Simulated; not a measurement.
# Ca₂GeO₄: crystal structure

Ca₂GeO₄ in the orthorhombic space group Pnma; a = 11.357 Å, b = 6.748 Å and c = 5.224 Å. This is the relaxed structure, by PBEsol.

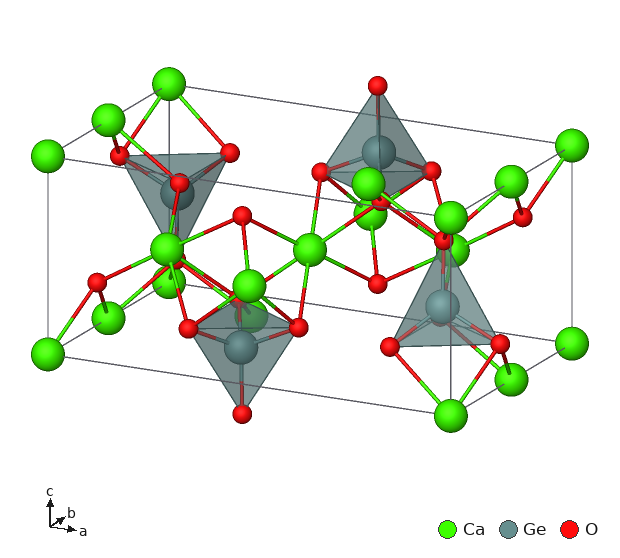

The Ge atoms sit inside the shaded polyhedra. Thin lines mark the conventional cell. Atoms beyond the cell are drawn where they complete the neighbours of those inside.

Each Ca has six O neighbours, 2.28–2.44 Å away. Each Ge has four O neighbours, 1.75–1.79 Å away, at the corners of a distorted tetrahedron. No two GeO₄ tetrahedra have an atom in common. Each O is bound to three Ca and one Ge. Taken together, the bonds run through the whole crystal in three dimensions.

With 4 formula units in a cell of 400.4 Å³ the density is 3.60 g/cm³. Whether Ca₂GeO₄ takes this structure at room conditions isn't tested here.

Measured cost: 2.1 min on 4 threads of Arm Neoverse V2, shared host (cell relaxation, PBEsol, Ca2GeO4, 28 atoms, k-mesh 3×4×5, cutoff 420 eV).
